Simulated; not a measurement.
# Magnetic order in a calculation of BaFeF₄

BaFeF₄, orthorhombic, space group Cmc2₁ (No. 36). Collinear spins, PBEsol+U. Red arrows stand for moments up, blue ones for moments down; the arrows' direction in space is only a way to draw them. Other atoms are drawn small. Thin lines mark a cell that repeats in the calculation.

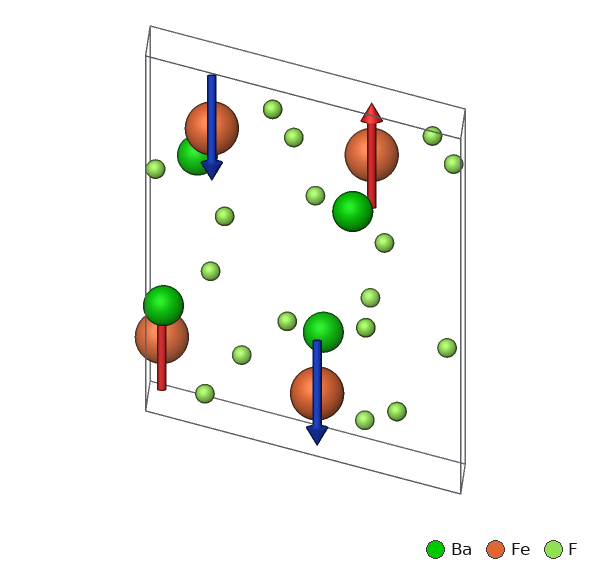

The Fe atoms carry 3.40 μB each, as the program attributes them to the atoms. Counted once each, as many moments point up as down, so the order is antiferromagnetic. Seen from any one Fe atom, of the 2 Fe at 3.89 Å, 1 is parallel and 1 antiparallel; both Fe at 4.24 Å are antiparallel; of the 4 Fe at 5.75 Å, 2 are parallel and 2 antiparallel. One run doesn't tell whether another order has a lower energy.

Cost of the run (SCF, PBEsol+U, spin-polarised, BaFeF4, 24 atoms, k-mesh 6×4×4, cutoff 420 eV): 98 s of wall time on 8 threads of Arm Neoverse V2, shared host.
